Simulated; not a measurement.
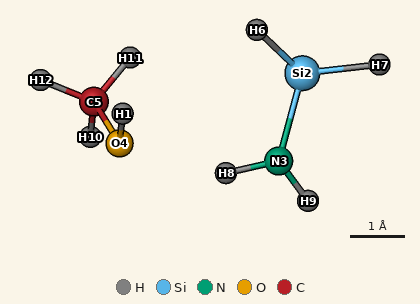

*The structure as given in the input (ball-and-stick view, seen at a tilt; atoms are numbered from 1 in the order of the input).*

Bond lengths as drawn: C–H 1.09 to 1.10 Å, C–O 1.41 Å, H–N 1.01 Å, H–O 0.96 Å, H–Si 1.49 to 1.50 Å and N–Si 1.72 Å.

# CH8NOSi: single-point calculation

- system: CH8NOSi, multiplicity 2
- method: UKS PBE0-D4/def2-TZVPP

The geometry is the product side of a reaction. The reaction was set up to form H1–O4 and to break H1–Si2 (atoms counted from 1 in the order of the input); sticks are drawn by distance alone. The geometry comes from this level: PBE0-D4/def2-TZVP.

**Output**
```
Functional definition: PBE0
  name "PBE0"
  cite "Adamo & Barone, J. Chem. Phys. 110, 6158 (1999) doi:10.1063/1.478522"
  cite "Perdew, Burke & Ernzerhof, Phys. Rev. Lett. 77, 3865 (1996) doi:10.1103/PhysRevLett.77.3865"
  parent pbe
  parameter a = 0.25
  parameter kappa = 0.804
  parameter beta = 0.06672455060314922
  exchange = (1 - a)*pbe_x(kappa = kappa, mu = beta*pi^2/3) + a*exact_x
  correlation = pbe_c(beta = beta)
1249 factors; their error is unknown
mean field evaluation 1: about -12564.5750 eV, gradient 5.2e1 eV
mean field evaluation 2: about -12547.8487 eV, gradient 7.6e1 eV
mean field evaluation 4: about -12574.5784 eV, gradient 4.3e0 eV
mean field evaluation 8: about -12574.6542 eV, gradient 1.3e-1 eV
mean field evaluation 16: about -12574.6723 eV, gradient 1.7e-4 eV
mean field -12574.67225837 eV, -462.1106820760 hartree, gradient 2.3e-5 eV, S^2 0.753335; 0 other end points of the search recorded, 0 dependent functions left out
reference -12574.67229282 eV, -462.1106833421 hartree; 22, 21 occupied and 225, 226 virtual orbitals, 1249 factors
Total energy: -12574.83071007 eV, -462.1165050688 hartree
```

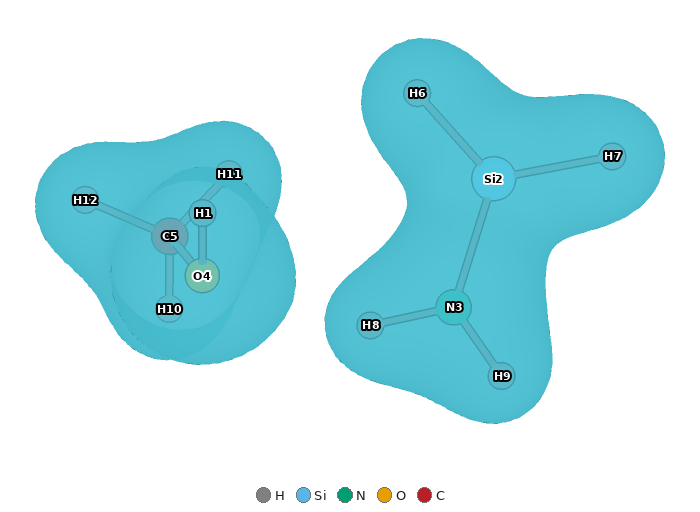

*Isosurface of the total electron density at 0.2 e/Å³ (cyan), seen at an oblique angle.*

At this value the surface falls into two separate pieces. It is pinched off along the O···H (2.09 Å) contacts. On the grid the lowest density along these lines, outside the cores, is 0.13 e/Å³ (O···H, 2.09 Å), 1.7 e/Å³ (C–O, 1.41 Å), 0.94 e/Å³ (Si–N, 1.72 Å) and 2.5 e/Å³ (O–H, 0.96 Å).

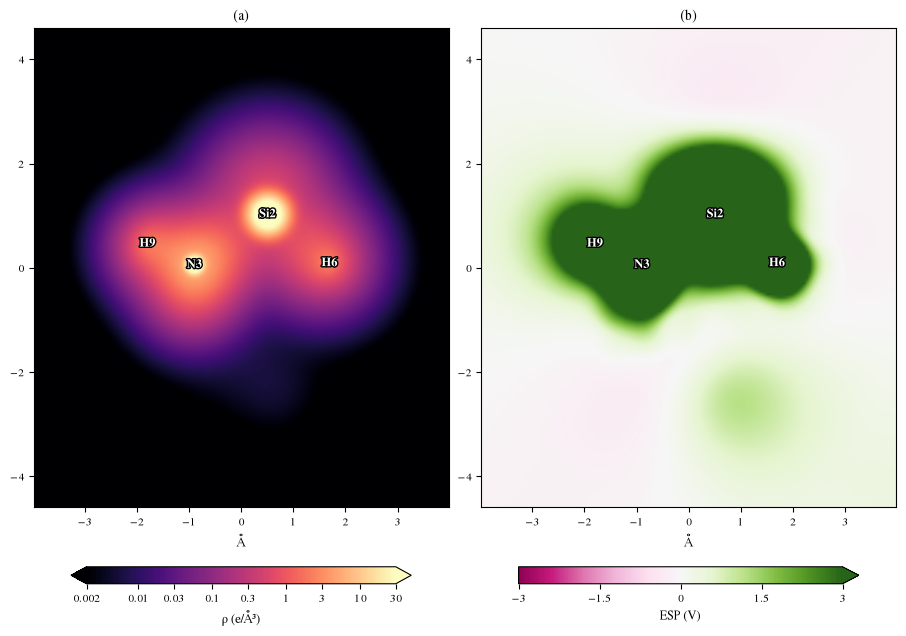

*(a) total electron density; (b) molecular electrostatic potential on the plane of atoms N3, Si2 and H6.*

Si–N (1.72 Å): ρ at the midpoint is about 1.1 e/Å³. N–H (1.01 Å): ρ is about 2.9 e/Å³ halfway, with its minimum of 2.3 e/Å³ about 0.8 Å from N.

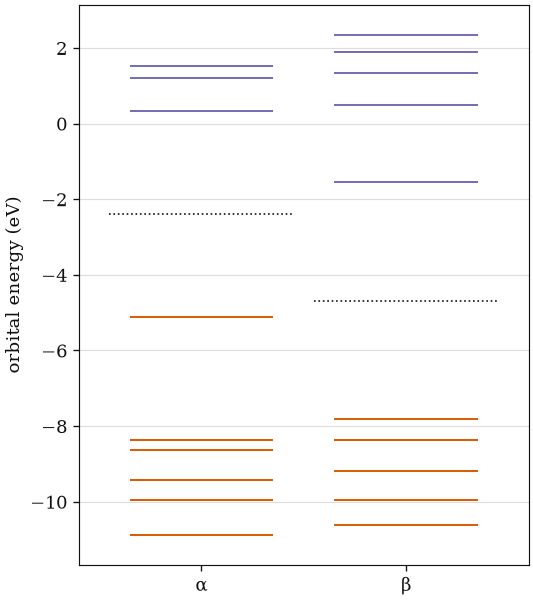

*Orbital energies near the frontier for α and β spins; the dotted line parts filled from empty levels, and levels within 0.02 eV of each other stand side by side.*

α: highest filled −5.12 eV, lowest empty 0.33 eV, 5.45 eV apart; β: highest filled −7.81 eV, lowest empty −1.55 eV, 6.26 eV apart.

This output came from the following input.

**Input**
```yaml
crystal:
  periodic: [false, false, false]
  atoms:
    - {symbol: H, position_ang: [-0.891817, -1.090348, 1.252563]}
    - {symbol: Si, position_ang: [1.703389, 1.258499, 0.058220]}
    - {symbol: N, position_ang: [1.694994, -0.340946, -0.564665]}
    - {symbol: O, position_ang: [-1.057126, -1.200143, 0.312859]}
    - {symbol: C, position_ang: [-1.979392, -0.211209, -0.102334]}
    - {symbol: H, position_ang: [1.010456, 1.211201, 1.384595]}
    - {symbol: H, position_ang: [3.121072, 1.694679, 0.241583]}
    - {symbol: H, position_ang: [0.832394, -0.870554, -0.506130]}
    - {symbol: H, position_ang: [2.246148, -0.585867, -1.371045]}
    - {symbol: H, position_ang: [-2.156867, -0.367801, -1.166261]}
    - {symbol: H, position_ang: [-1.587367, 0.802906, 0.036656]}
    - {symbol: H, position_ang: [-2.935883, -0.300416, 0.423958]}
basis:
  gaussian: {orbitals: def2-TZVPP}
magnetization: {spin_polarized: true, initial_magnetization: 1}
hamiltonian: {xc: pbe0, dispersion: d4}
output: {orbitals: {seedname: orbitals}}
```

Launched with:
```bash
dft run in.yaml --threads 8 --pin off --events-out ev --progress --plain --max-ram 19148MiB
```

**Results in brief**

| quantity | value |
| --- | --- |
| outcome | converged |
| total energy | −12574.8307 eV |
| mean-field energy | −12574.6723 eV |
| dispersion energy | −0.1584 eV |
| ⟨S²⟩ | 0.753 |
| SCF solution under orbital rotations | stable |
| HOMO (either spin) | −5.12 eV |
| LUMO (either spin) | −1.55 eV |
| hardware | 8 threads of AMD EPYC, 23 GiB of memory available, shared host |
| wall time | 2.5 s (CPU time 16 s) |
| peak memory | 0.74 GiB |
